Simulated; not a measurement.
# BH₃ (triplet): correlated methods under varied settings at a displaced geometry (v1)

Aim: run BH₃ (triplet) at one geometry under a spread of methods and options, and see what each costs and gives.

Computed with an electronic-structure code, Gaussian basis. Level: the settings change from run to run.

38 further runs of the same task are left out: 8 for a known fault of the program, 12 that didn't finish, 18 set aside as unsound or not needed.

## 1. The geometry

The geometry is a PBE0/def2-TZVP stationary point (not a proven minimum) with its atoms shifted at random (size 0.040 Å).

4 atoms, charge 0, spin multiplicity 3.

Atoms are counted from 1 here; the program's logs count them from 0.

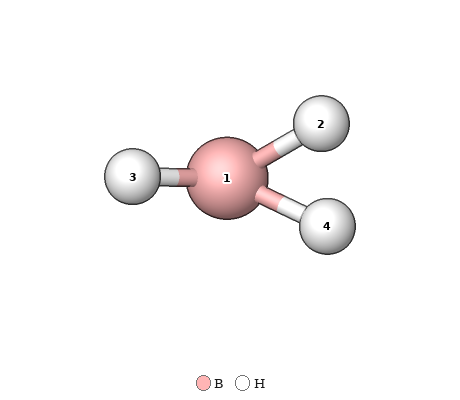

The geometry (boron pink, hydrogen white); atoms are numbered from 1 in the order of the file.

## 2. CCSD on UHF/6-31G

Contents of in.yaml:

```yaml
crystal:
  periodic: [false, false, false]
  atoms:
    - {symbol: B, position_ang: [-0.114206, -0.000529, 0.095527]}
    - {symbol: H, position_ang: [0.311271, 0.522407, -0.996565]}
    - {symbol: H, position_ang: [0.657304, 0.042583, 0.981331]}
    - {symbol: H, position_ang: [0.256375, -0.559318, -1.009377]}
basis:
  gaussian: {orbitals: 6-31G}
magnetization: {spin_polarized: true, initial_magnetization: 2}
correlation: {method: ccsd, electrons: outside_noble_gas}
scf: {lower_state_search: off}
```

The run is started by

```console
> dft run in.yaml --threads 1 --pin off --events-out ev --progress --plain --max-ram 2393MiB
```

Log, cut to the lines that bear on the results:

```text
Functional definition: HF
  name "HF"
  cite "Fock, Z. Phys. 61, 126 (1930) doi:10.1007/BF01340294"
  parent pbe
[...]
222 factors; integrals over basis functions are off by at most 5.0e-4 eV
[...]
mean field -713.84259548 eV, -26.2332315239 hartree, gradient 1.0e-6 eV, S^2 2.004851; 0 other end points of the search recorded, 0 dependent functions left out
1 core orbitals not correlated: weight in the atoms' cores, before any rotation towards them, 1.000 or more for the frozen orbitals, at most 0.000 for the correlated occupied ones
reference -713.84259548 eV, -26.2332315239 hartree; 4, 2 occupied and 10, 12 virtual orbitals, 222 factors
second order -1.36743425 eV of doubles, -0.00000000 eV of singles
cycle   1  -1.69032122 eV  change   -3.2e-1 eV  update   4.2e-2
[...]
cycle  10  -1.83796460 eV  change    3.0e-6 eV  update   1.0e-6
Total energy: -715.68056008 eV, -26.3007754772 hartree
Checks for a lower state left out: stability, starts, cluster_reference, orbital_swaps, neighbouring_geometries, increment
```

Wall time 0.09 s (1 thread of Arm Neoverse V2, shared host).

From the report: ⟨S²⟩ of the determinant 2.005 (pure triplet: 2.00); correlation -1.8380 eV; T1 0.007; largest double amplitude 0.04.

## 3. BCCD on UHF/6-31G

Changes to in.yaml since step 2:

```diff
@@ -10,3 +10,3 @@
 magnetization: {spin_polarized: true, initial_magnetization: 2}
-correlation: {method: ccsd, electrons: outside_noble_gas}
-scf: {lower_state_search: off}
+hamiltonian: {pseudopotentials: {relativity: none}}
+correlation: {method: bccd, electrons: valence}
```

Same command.

Log, cut to the lines that bear on the results:

```text
Functional definition: HF
  name "HF"
  cite "Fock, Z. Phys. 61, 126 (1930) doi:10.1007/BF01340294"
  parent pbe
[...]
222 factors; integrals over basis functions are off by at most 5.0e-4 eV
[...]
mean field -713.84259548 eV, -26.2332315239 hartree, gradient 1.0e-6 eV, S^2 2.004851; 0 other end points of the search recorded, 0 dependent functions left out
1 core orbitals not correlated: weight in the atoms' cores, before any rotation towards them, 1.000 or more for the frozen orbitals, at most 0.000 for the correlated occupied ones
reference -713.84259548 eV, -26.2332315239 hartree; 4, 2 occupied and 10, 12 virtual orbitals, 222 factors
second order -1.36743425 eV of doubles, -0.00000000 eV of singles
cycle   1  -1.69166432 eV  change   -3.2e-1 eV  update   4.2e-2
[...]
cycle   9  -1.83742636 eV  change   -2.6e-6 eV  update   3.6e-6
Total energy: -715.68002184 eV, -26.3007556972 hartree
```

Wall time 0.12 s (1 thread of Arm Neoverse V2, shared host).

From the report: ⟨S²⟩ of the determinant 2.005 (pure triplet: 2.00); correlation -1.8374 eV; largest double amplitude 0.04.

## 4. CCSDT(Q)/B on UHF/6-31G*

Changes to in.yaml since step 3:

```diff
@@ -8,5 +8,4 @@
 basis:
-  gaussian: {orbitals: 6-31G}
+  gaussian: {orbitals: "6-31G*"}
 magnetization: {spin_polarized: true, initial_magnetization: 2}
-hamiltonian: {pseudopotentials: {relativity: none}}
-correlation: {method: bccd, electrons: valence}
+correlation: {method: ccsdt_q_b, electrons: outside_noble_gas}
```

Launched as before.

Log, cut to the lines that bear on the results:

```text
Functional definition: HF
  name "HF"
  cite "Fock, Z. Phys. 61, 126 (1930) doi:10.1007/BF01340294"
  parent pbe
[...]
394 factors; integrals over basis functions are off by at most 2.0e-7 eV
[...]
mean field -714.27660557 eV, -26.2491811006 hartree, gradient 2.6e-6 eV, S^2 2.004487; 0 other end points of the search recorded, 0 dependent functions left out
1 core orbitals not correlated: weight in the atoms' cores, before any rotation towards them, 1.000 or more for the frozen orbitals, at most 0.000 for the correlated occupied ones
reference -714.27660557 eV, -26.2491811006 hartree; 4, 2 occupied and 16, 18 virtual orbitals, 394 factors
second order -1.84435635 eV of doubles, -0.00000000 eV of singles
cycle   1  -2.20599694 eV  change   -3.6e-1 eV  update   4.7e-2
[...]
cycle  12  -2.41220196 eV  change    4.7e-8 eV  update   4.8e-7
perturbative correction -0.00023152 eV, -0.0000085082 hartree
Total energy: -716.68903905 eV, -26.3378363959 hartree
```

Wall time 0.54 s (1 thread of Arm Neoverse V2, shared host).

From the report: ⟨S²⟩ of the determinant 2.004 (pure triplet: 2.00); correlation -2.4124 eV; T1 0.010; largest double amplitude 0.04.

## 5. BCCD(T) on UHF/def2-SVPD

Changes to in.yaml since step 4:

```diff
@@ -8,4 +8,4 @@
 basis:
-  gaussian: {orbitals: "6-31G*"}
+  gaussian: {orbitals: def2-SVPD}
 magnetization: {spin_polarized: true, initial_magnetization: 2}
-correlation: {method: ccsdt_q_b, electrons: outside_noble_gas}
+correlation: {method: bccd_t, electrons: valence}
```

Launched as before.

Log, cut to the lines that bear on the results:

```text
Functional definition: HF
  name "HF"
  cite "Fock, Z. Phys. 61, 126 (1930) doi:10.1007/BF01340294"
  parent pbe
[...]
438 factors; integrals over basis functions are off by at most 1.2e-3 eV
[...]
mean field -714.06266216 eV, -26.2413188253 hartree, gradient 1.8e-6 eV, S^2 2.007564; 0 other end points of the search recorded, 0 dependent functions left out
1 core orbitals not correlated: weight in the atoms' cores, before any rotation towards them, 1.000 or more for the frozen orbitals, at most 0.000 for the correlated occupied ones
reference -714.06266216 eV, -26.2413188253 hartree; 4, 2 occupied and 39, 41 virtual orbitals, 438 factors
second order -2.40501610 eV of doubles, -0.00000000 eV of singles
cycle   1  -2.84240191 eV  change   -4.4e-1 eV  update   4.5e-2
[...]
cycle  10  -2.98783562 eV  change   -2.5e-6 eV  update   2.4e-6
perturbative correction -0.06635769 eV, -0.0024386002 hartree
Total energy: -717.11685547 eV, -26.3535583593 hartree
```

Wall time 0.6 s (1 thread of Arm Neoverse V2, shared host).

From the report: ⟨S²⟩ of the determinant 2.008 (pure triplet: 2.00); correlation -3.0542 eV; largest double amplitude 0.02.

## 6. CASSCF(6,6)/STO-3G

Changes to in.yaml since step 5:

```diff
@@ -8,4 +8,7 @@
 basis:
-  gaussian: {orbitals: def2-SVPD}
-magnetization: {spin_polarized: true, initial_magnetization: 2}
-correlation: {method: bccd_t, electrons: valence}
+  gaussian: {orbitals: STO-3G}
+magnetization: {spin_polarized: false, initial_magnetization: 2}
+hamiltonian: {pseudopotentials: {relativity: none}}
+correlation: {active_space: {window: {electrons: 6, orbitals: 6}, states: [{multiplicity: 3, weights: [0.5, 1]}, {multiplicity: 5, weights: [1]}], root: 0}}
+accuracy: high
+scf: {lower_state_search: full}
```

Same command.

Log:

```text
Functional definition: HF
  name "HF"
  cite "Fock, Z. Phys. 61, 126 (1930) doi:10.1007/BF01340294"
  parent pbe
  exchange = exact_x
  correlation = 0
108 factors; integrals over basis functions are off by at most 6.5e-9 eV
mean field evaluation 1: about -703.0007 eV, gradient 8.5e0 eV
mean field evaluation 2: about -703.0203 eV, gradient 8.5e0 eV
mean field evaluation 4: about -703.8929 eV, gradient 3.1e-1 eV
mean field evaluation 8: about -703.8936 eV, gradient 2.1e-4 eV
mean field evaluation 16: about -668.6550 eV, gradient 3.1e1 eV
mean field evaluation 32: about -703.8788 eV, gradient 3.8e-1 eV
mean field -703.89362116 eV, -25.8676134613 hartree, gradient 1.9e-8 eV, S^2 2.000000; 4 other end points of the search recorded, 0 dependent functions left out
reference -703.89362116 eV, -25.8676134613 hartree; 5, 3 occupied and 3, 5 virtual orbitals, 108 factors
state -704.43565143 eV, -25.8875327065 hartree
state -698.62235549 eV, -25.6738980211 hartree
state -690.59999214 eV, -25.3790816056 hartree
Total energy: -704.43565143 eV, -25.8875327065 hartree
```

Wall time 0.24 s (1 thread of Arm Neoverse V2, shared host).

From the report: 400 determinants; active occupations (of the averaged states) 1.96, 1.37, 1.21, 1.00, 0.42, 0.04.

## 7. CCSDT(Q)/B/6-31G*

Contents of in.yaml:

```yaml
crystal:
  periodic: [false, false, false]
  atoms:
    - {symbol: B, position_ang: [-0.114206, -0.000529, 0.095527]}
    - {symbol: H, position_ang: [0.311271, 0.522407, -0.996565]}
    - {symbol: H, position_ang: [0.657304, 0.042583, 0.981331]}
    - {symbol: H, position_ang: [0.256375, -0.559318, -1.009377]}
basis:
  gaussian: {orbitals: "6-31G*"}
magnetization: {spin_polarized: true, initial_magnetization: 2}
hamiltonian: {xc: {name: r2SCAN}}
correlation: {method: ccsdt_q_b, electrons: outside_noble_gas}
scf: {lower_state_search: off}
```

Launched as before.

Log, cut to the lines that bear on the results:

```text
Functional definition: r2SCAN
  name "r2SCAN"
  cite "Furness, Kaplan, Ning, Perdew & Sun, J. Phys. Chem. Lett. 11, 8208 (2020) doi:10.1021/acs.jpclett.0c02405"
  cite "Furness, Kaplan, Ning, Perdew & Sun, J. Phys. Chem. Lett. 11, 9248 (2020) doi:10.1021/acs.jpclett.0c03077"
  parent r2scan
[...]
394 factors; integrals over basis functions are off by at most 2.0e-7 eV
[...]
mean field -719.53918961 eV, -26.4425774969 hartree, gradient 2.8e-6 eV, S^2 2.003936; 0 other end points of the search recorded, 0 dependent functions left out
1 core orbitals not correlated: weight in the atoms' cores, before any rotation towards them, 1.000 or more for the frozen orbitals, at most 0.000 for the correlated occupied ones
reference -714.20417368 eV, -26.2465192777 hartree; 4, 2 occupied and 16, 18 virtual orbitals, 394 factors
second order -1.89133685 eV of doubles, -0.04478840 eV of singles
cycle   1  -2.27907025 eV  change   -3.4e-1 eV  update   4.5e-2
[...]
cycle  12  -2.47098846 eV  change    1.0e-7 eV  update   5.6e-7
perturbative correction -0.00036099 eV, -0.0000132662 hartree
Total energy: -716.67552313 eV, -26.3373396950 hartree
Checks for a lower state left out: stability, starts, cluster_reference, orbital_swaps, neighbouring_geometries, increment
```

Run time: 1 s. Hardware: 1 thread of Arm Neoverse V2, shared host.

From the report: ⟨S²⟩ of the determinant 2.004 (pure triplet: 2.00); correlation -2.4713 eV; T1 0.008; largest double amplitude 0.04. The orbitals are Kohn-Sham ones, so correlation energy and T1 don't compare with those on Hartree-Fock orbitals.

## 8. BCCD(T) on UHF/def2-SVPD

Changes to in.yaml since step 7:

```diff
@@ -8,6 +8,5 @@
 basis:
-  gaussian: {orbitals: "6-31G*"}
+  gaussian: {orbitals: def2-SVPD}
 magnetization: {spin_polarized: true, initial_magnetization: 2}
-hamiltonian: {xc: {name: r2SCAN}}
-correlation: {method: ccsdt_q_b, electrons: outside_noble_gas}
-scf: {lower_state_search: off}
+correlation: {method: bccd_t, electrons: valence}
+output: {forces: true}
```

Same command.

Log, cut to the lines that bear on the results:

```text
Functional definition: HF
  name "HF"
  cite "Fock, Z. Phys. 61, 126 (1930) doi:10.1007/BF01340294"
  parent pbe
[...]
438 factors; integrals over basis functions are off by at most 1.2e-3 eV
[...]
mean field -714.06266216 eV, -26.2413188253 hartree, gradient 1.8e-6 eV, S^2 2.007564; 0 other end points of the search recorded, 0 dependent functions left out
1 core orbitals not correlated: weight in the atoms' cores, before any rotation towards them, 1.000 or more for the frozen orbitals, at most 0.000 for the correlated occupied ones
reference -714.06266216 eV, -26.2413188253 hartree; 4, 2 occupied and 39, 41 virtual orbitals, 438 factors
second order -2.40501610 eV of doubles, -0.00000000 eV of singles
cycle   1  -2.84240191 eV  change   -4.4e-1 eV  update   4.5e-2
[...]
cycle  10  -2.98783562 eV  change   -2.5e-6 eV  update   2.4e-6
perturbative correction -0.06635769 eV, -0.0024386002 hartree
[...]
Total energy: -717.11685547 eV, -26.3535583593 hartree
Atom 0 at    -0.114206    -0.000529     0.095527 Å, force    -0.354489     0.029033    -0.339945 eV/Å
Atom 1 at     0.311271     0.522407    -0.996565 Å, force    -0.051858     0.007101    -0.210465 eV/Å
Atom 2 at     0.657304     0.042583     0.981331 Å, force     0.355020    -0.075137     0.498783 eV/Å
Atom 3 at     0.256375    -0.559318    -1.009377 Å, force     0.051327     0.039003     0.051628 eV/Å
Dipole moment:     0.151296    -0.011293    -0.270437 e Å
```

Run time: 1.9 s. Hardware: 1 thread of Arm Neoverse V2, shared host.

From the report: ⟨S²⟩ of the determinant 2.008 (pure triplet: 2.00); correlation -3.0542 eV; largest double amplitude 0.02.

## 9. BCCD/6-31G*

Changes to in.yaml since step 8:

```diff
@@ -8,5 +8,7 @@
 basis:
-  gaussian: {orbitals: def2-SVPD}
-magnetization: {spin_polarized: true, initial_magnetization: 2}
-correlation: {method: bccd_t, electrons: valence}
+  gaussian: {orbitals: "6-31G*"}
+magnetization: {spin_polarized: false, initial_magnetization: 2}
+hamiltonian: {xc: {name: B3LYP}}
+correlation: {method: bccd, electrons: outside_noble_gas}
+accuracy: high
 output: {forces: true}
```

Launched as before.

Log, cut to the lines that bear on the results:

```text
Functional definition: B3LYP
  name "B3LYP"
  cite "Stephens, Devlin, Chabalowski & Frisch, J. Phys. Chem. 98, 11623 (1994) doi:10.1021/j100096a001"
  cite "Becke, Phys. Rev. A 38, 3098 (1988) doi:10.1103/PhysRevA.38.3098"
  cite "Lee, Yang & Parr, Phys. Rev. B 37, 785 (1988) doi:10.1103/PhysRevB.37.785"
  cite "Vosko, Wilk & Nusair, Can. J. Phys. 58, 1200 (1980) doi:10.1139/p80-159"
[...]
417 factors; integrals over basis functions are off by at most 2.5e-9 eV
[...]
mean field -720.13152703 eV, -26.4643454957 hartree, gradient 5.8e-8 eV, S^2 2.000000; 0 other end points of the search recorded, 0 dependent functions left out
1 core orbitals not correlated: weight in the atoms' cores, before any rotation towards them, 1.000 or more for the frozen orbitals, at most 0.000 for the correlated occupied ones
reference -714.14095177 eV, -26.2441959153 hartree; 4, 2 occupied and 16, 18 virtual orbitals, 417 factors
second order -1.90653698 eV of doubles, -0.08210955 eV of singles
cycle   1  -2.32812273 eV  change   -3.4e-1 eV  update   4.4e-2
[...]
cycle  21  -2.46394410 eV  change  -2.9e-10 eV  update  5.8e-10
[...]
Total energy: -716.60489587 eV, -26.3347441909 hartree
Atom 0 at    -0.114206    -0.000529     0.095527 Å, force    -0.120593     0.045602    -0.565893 eV/Å
Atom 1 at     0.311271     0.522407    -0.996565 Å, force    -0.116027     0.039280    -0.000368 eV/Å
Atom 2 at     0.657304     0.042583     0.981331 Å, force     0.233708    -0.093491     0.301360 eV/Å
Atom 3 at     0.256375    -0.559318    -1.009377 Å, force     0.002912     0.008608     0.264900 eV/Å
Dipole moment:     0.159455    -0.009377    -0.272191 e Å
```

Run time: 2.1 s. Hardware: 1 thread of Arm Neoverse V2, shared host.

From the report: correlation -2.4639 eV; largest double amplitude 0.04.

## 10. The runs in one table

```
                                         level         correlated  functions  energy (eV)    time
                             CCSD on UHF/6-31G  outside noble gas         15    -715.6806  0.09 s
                             BCCD on UHF/6-31G            valence         15    -715.6800  0.12 s
                      CCSDT(Q)/B on UHF/6-31G*  outside noble gas         21    -716.6890  0.54 s
                      BCCD(T) on UHF/def2-SVPD            valence         44    -717.1169   0.6 s
CASSCF(6,6)/STO-3G (lowest root of an average)                             8    -704.4357  0.24 s
        CCSDT(Q)/B/6-31G* (on r2SCAN orbitals)  outside noble gas         21    -716.6755     1 s
                      BCCD(T) on UHF/def2-SVPD            valence         44    -717.1169   1.9 s
               BCCD/6-31G* (on B3LYP orbitals)  outside noble gas         21    -716.6049   2.1 s
```

## 11. Results

| quantity | value |
| --- | --- |
| runs | 8 |
| quickest | CCSD on UHF/6-31G, 0.09 s |
| slowest | BCCD/6-31G* (on B3LYP orbitals), 2.1 s |

**Reading.** Total energies in different bases, with other cores or another treatment of relativity can't be set against each other. BCCD/6-31G* (on B3LYP orbitals) took 24 times as long as CCSD on UHF/6-31G; the jobs differ in more than the method.
